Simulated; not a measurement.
# Vibrational spectrum of crystalline ZnAu

ZnAu (space group Pm3̄m, No. 221), with a = 3.186 Å. Frequencies computed with PBE from force constants that density-functional perturbation theory gave on 4 × 4 × 4 wavevectors, at the computed lattice constants. Acoustic and optical branches have colours of their own.

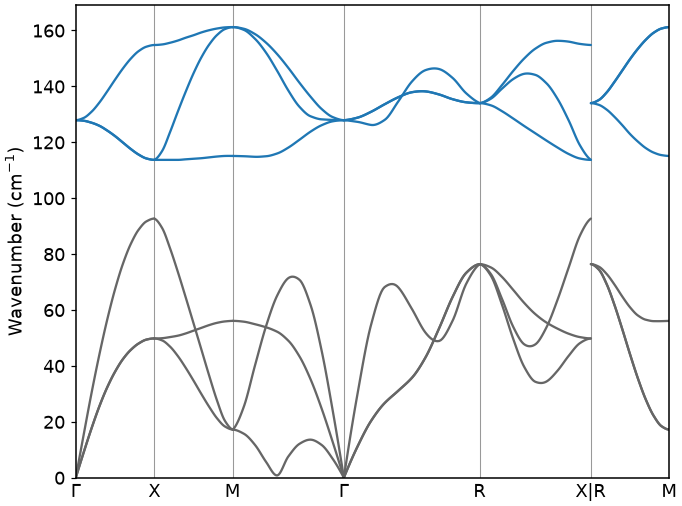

The primitive cell holds two atoms, which makes six branches: three acoustic ones and three optical ones. The highest frequency on these lines is 161 cm⁻¹, at M. A gap from 92.7 to 114 cm⁻¹ parts the acoustic from the optical branches on these lines. The slopes of the acoustic branches next to Γ give speeds of sound towards X of 1.7 km/s for the two transverse waves and 2.9 km/s for the longitudinal one. Along Γ–X, for example, the two lowest branches coincide: they are the transverse acoustic pair, which reaches 49.8 cm⁻¹ at X. The zero-point energy comes to 17.1 meV per atom.

| point | frequencies (cm⁻¹) |
| --- | --- |
| Γ | 0.0 (3×), 128 (3×) |
| X | 49.8 (2×), 92.7, 114 (2×), 155 |
| M | 17.2 (2×), 56.1, 115, 161 (2×) |
| R | 76.4 (3×), 134 (3×) |

The run (DFPT phonons, PBE, ZnAu, 2 atoms, k-mesh 16×16×16, cutoff 420 eV, q-mesh 4×4×4) took 28 min on 4 threads of Intel Xeon at 2.50GHz (Skylake/Cascade Lake), shared host.
